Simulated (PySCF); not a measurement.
**CH3I (methyl iodide) at TPSS/def2-SVPD (core potential)**

Aim: the vertical electron affinity of CH3I (methyl iodide) at TPSS/def2-SVPD (core potential), from 2 runs. 

The calculation is run with PySCF 2.14.0.

1 further run of the same task is left out (set aside as unsound or not needed).

**The experiment to reproduce.**

From NIST CCCBDB, for the gas: dipole moment 1.62 D.

How close the calculation comes is told below.

## 1. The structure to begin with

The species is CH3I (5 atoms), meant as a singlet with charge 0. As SMILES, `CI`. Geometry: relaxed at PBE0-D4/def2-TZVP.

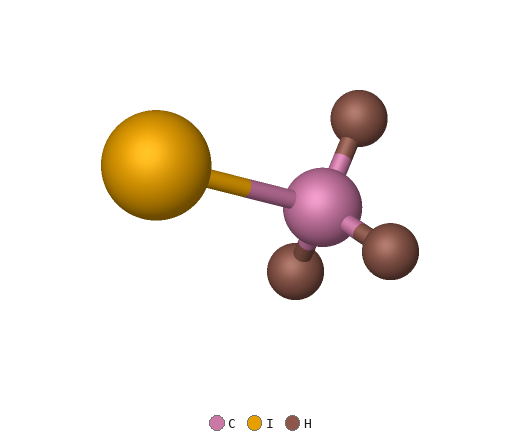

The structure, seen from a chosen angle (carbon pink, iodine amber, hydrogen brown).

## 2. A single-point energy at TPSS/def2-SVPD (core potential)

calc.py reads:

```python
from pyscf import gto, dft

molecule = gto.M(
    atom=[
    ('C', (-0.044100, -0.162730, 0.153180)),
    ('I', (0.368060, 1.358130, -1.278460)),
    ('H', (0.760650, -0.889590, 0.103440)),
    ('H', (-0.088230, 0.307420, 1.130650)),
    ('H', (-0.996380, -0.613220, -0.108810)),
],
    ecp={'I': 'def2-svp'},
    max_memory=1860,
    spin=0,
    verbose=4,
    basis='def2-svpd',
)

mf = dft.RKS(molecule)
mf.xc = 'tpss'
mf.conv_tol = 1e-10
mf.grids.level = 5
mf.kernel()
if not mf.converged:
    mf = mf.newton().run(mf.mo_coeff, mf.mo_occ)

e_tot = mf.e_tot
print(f'total energy: {e_tot:.8f} hartree')
```

Command:

```sh
OMP_NUM_THREADS=1 python calc.py
```

The log of the run:

```text
PySCF version 2.14.0

[INPUT] num. atoms = 5
[INPUT] num. electrons = 34
[INPUT] charge = 0
[INPUT] spin (= nelec alpha-beta = 2S) = 0
[INPUT] symmetry False subgroup None
[INPUT] Mole.unit = angstrom
[INPUT] Symbol           X                Y                Z      unit          X                Y                Z       unit  Magmom
[INPUT]  1 C     -0.044100000000  -0.162730000000   0.153180000000 AA   -0.083336922093  -0.307515132250   0.289468247761 Bohr   0.0
[INPUT]  2 I      0.368060000000   1.358130000000  -1.278460000000 AA    0.695532597407   2.566493741556  -2.415939261211 Bohr   0.0
[INPUT]  3 H      0.760650000000  -0.889590000000   0.103440000000 AA    1.437420176650  -1.681081463152   0.195473270325 Bohr   0.0
[INPUT]  4 H     -0.088230000000   0.307420000000   1.130650000000 AA   -0.166730535970   0.580939605214   2.136618842739 Bohr   0.0
[INPUT]  5 H     -0.996380000000  -0.613220000000  -0.108810000000 AA   -1.882885315994  -1.158817854106  -0.205621099614 Bohr   0.0

nuclear repulsion = 61.8229129398786
number of shells = 33
number of NR pGTOs = 130
number of NR cGTOs = 79
basis = def2-svpd
ecp = {'I': 'def2-svp'}

******** <class 'pyscf.dft.rks.RKS'> ********
method = RKS
initial guess = minao
damping factor = 0
level_shift factor = 0
DIIS = <class 'pyscf.scf.diis.CDIIS'>
diis_start_cycle = 1
diis_space = 8
diis_damp = 0
SCF conv_tol = 1e-10
SCF conv_tol_grad = None
SCF max_cycles = 50
direct_scf = True
direct_scf_tol = 1e-13
XC library pyscf.dft.libxc version 7.0.0
    S. Lehtola, C. Steigemann, M. J.T. Oliveira, and M. A.L. Marques.,  SoftwareX 7, 1–5 (2018)
XC functionals = tpss
    J. Tao, J. P. Perdew, V. N. Staroverov, and G. E. Scuseria.,  Phys. Rev. Lett. 91, 146401 (2003)
    J. Tao, J. P. Perdew, V. N. Staroverov, and G. E. Scuseria.,  Phys. Rev. Lett. 91, 146401 (2003)
radial grids:
    Treutler-Ahlrichs [JCP 102, 346 (1995); DOI:10.1063/1.469408] (M4) radial grids

becke partition: Becke, JCP 88, 2547 (1988); DOI:10.1063/1.454033
pruning grids: <function nwchem_prune>
grids dens level: 5
symmetrized grids: False
atomic radii adjust function: <function treutler_atomic_radii_adjust>
small_rho_cutoff = 0
Set gradient conv threshold to 1e-05
Initial guess from minao.
tot grids = 160424
init E= -306.197343900384
  HOMO = -0.824894265611337  LUMO = -0.693217136385577  gap/eV = 3.58312
cycle= 1 E= -335.48965143541  delta_E= -29.3  |g|=  3.4  |ddm|= 9.63

WARN: HOMO 0.0100776711448602 == LUMO 0.0100791762992986

cycle= 2 E= -331.31381582564  delta_E= 4.18  |g|=  3.8  |ddm|= 15.2
  HOMO = -0.218941188121768  LUMO = -0.114608179127963  gap/eV = 2.83905
cycle= 3 E= -336.616722986055  delta_E= -5.3  |g|= 1.46  |ddm|= 13.3
  HOMO = -0.282340552562883  LUMO = -0.134945200361498  gap/eV = 4.01083
cycle= 4 E= -337.285075458859  delta_E= -0.668  |g|= 0.81  |ddm|= 2.46
  HOMO = -0.1961040099028  LUMO = -0.0290851177169724  gap/eV = 4.54482
cycle= 5 E= -337.449723276674  delta_E= -0.165  |g|= 0.323  |ddm|= 1.21
  HOMO = -0.229192830223388  LUMO = -0.0610457659942814  gap/eV = 4.57551
cycle= 6 E= -337.479623729575  delta_E= -0.0299  |g|= 0.0329  |ddm|= 0.455
  HOMO = -0.230548588859623  LUMO = -0.0600300737186128  gap/eV = 4.64005
cycle= 7 E= -337.479914239031  delta_E= -0.000291  |g|= 0.0106  |ddm|= 0.0644
  HOMO = -0.229555335449766  LUMO = -0.05946671102617  gap/eV = 4.62835
cycle= 8 E= -337.479955646271  delta_E= -4.14e-05  |g|= 0.00206  |ddm|= 0.019
  HOMO = -0.229564096157466  LUMO = -0.0595607648267418  gap/eV = 4.62603
cycle= 9 E= -337.479957222242  delta_E= -1.58e-06  |g|= 0.000392  |ddm|= 0.0036
  HOMO = -0.229611308762298  LUMO = -0.0596003928370941  gap/eV = 4.62623
cycle= 10 E= -337.47995727414  delta_E= -5.19e-08  |g|= 0.000113  |ddm|= 0.000723
  HOMO = -0.229621057437192  LUMO = -0.0596017964495523  gap/eV = 4.62646
cycle= 11 E= -337.479957278641  delta_E= -4.5e-09  |g|= 1.91e-05  |ddm|= 0.000198
  HOMO = -0.229619396699986  LUMO = -0.0595997334927656  gap/eV = 4.62647
cycle= 12 E= -337.479957278749  delta_E= -1.08e-10  |g|= 2.96e-06  |ddm|= 3.54e-05
  HOMO = -0.229618969030975  LUMO = -0.059599632886794  gap/eV = 4.62646
cycle= 13 E= -337.479957278757  delta_E= -7.79e-12  |g|= 2.86e-07  |ddm|= 5.38e-06
  HOMO = -0.229618999355555  LUMO = -0.0595996081587185  gap/eV = 4.62646
Extra cycle  E= -337.479957278754  delta_E= 2.73e-12  |g|= 5.71e-07  |ddm|= 9.26e-07
converged SCF energy = -337.479957278754
total energy: -337.47995728 hartree
```

Run time: 24 s. Hardware: 1 thread of Arm Neoverse V1, shared host; peak memory 0.43 GiB.

## 3. The doublet anion, same level

geometry.xyz reads:

```xyz
5

C     -0.044100    -0.162730     0.153180
I      0.368060     1.358130    -1.278460
H      0.760650    -0.889590     0.103440
H     -0.088230     0.307420     1.130650
H     -0.996380    -0.613220    -0.108810
```

run.py reads:

```python
from pyscf import gto, dft

molecule = gto.M(
    atom='geometry.xyz',
    spin=1,
    max_memory=1860,
    basis='def2-svpd',
    charge=-1,
    verbose=3,
    ecp={'I': 'def2-svp'},
)

mf = dft.UKS(molecule, xc='tpss')
mf.grids.level = 5
mf.conv_tol = 1e-10
mf.kernel()
if not mf.converged:
    mf = mf.newton().run(mf.mo_coeff, mf.mo_occ)

e_tot = mf.e_tot
print('Final energy', e_tot)
```

Command:

```sh
OMP_NUM_THREADS=1 python run.py
```

The log of the run:

```text
WARN: HOMO 0.203785589413783 >= LUMO 0.203787695273339

converged SCF energy = -337.456017089821  <S^2> = 0.75143903  2S+1 = 2.0014385
Final energy -337.4560170898214
```

It took 48 s on 1 thread of Arm Neoverse V1, shared host; peak memory 0.45 GiB.

## 4. Outcome

At TPSS/def2-SVPD (core potential):

| quantity | value |
| --- | --- |
| singlet CH3I: total energy | -337.47996 Eh |
| singlet CH3I: dipole moment | 1.68 D |
| singlet CH3I: HOMO energy | -6.25 eV |
| singlet CH3I: LUMO energy | -1.62 eV |
| singlet CH3I: HOMO–LUMO gap | 4.63 eV |
| doublet anion: total energy | -337.45602 Eh |
| doublet anion: HOMO energy (highest over α and β) | 2.55 eV |
| doublet anion: LUMO energy (lowest over α and β) | 3.02 eV |
| doublet anion: ⟨S²⟩ | 0.751 |
| vertical electron affinity (to the doublet anion) | -0.651 eV |

What this shows: The anion lies 0.65 eV (15.0 kcal/mol) above the neutral: the electron isn't bound at this level, and such a value depends on the basis. Mulliken charges (singlet CH3I) run from -0.23 on C1 to +0.07 on H3; in a basis this large or diffuse they mean little. At TPSS/def2-SVPD: The measured dipole moment is 1.62 D (NIST CCCBDB); the computed value is 0.06 D (4 %) too high. Mulliken charges (doublet anion) run from -0.99 on I2 to +0.12 on C1; in a basis this large or diffuse they mean little. The HOMO (doublet anion) lies at positive energy, 2.55 eV, as semi-local functionals often give for anions; only total energies tell whether the electron is bound.
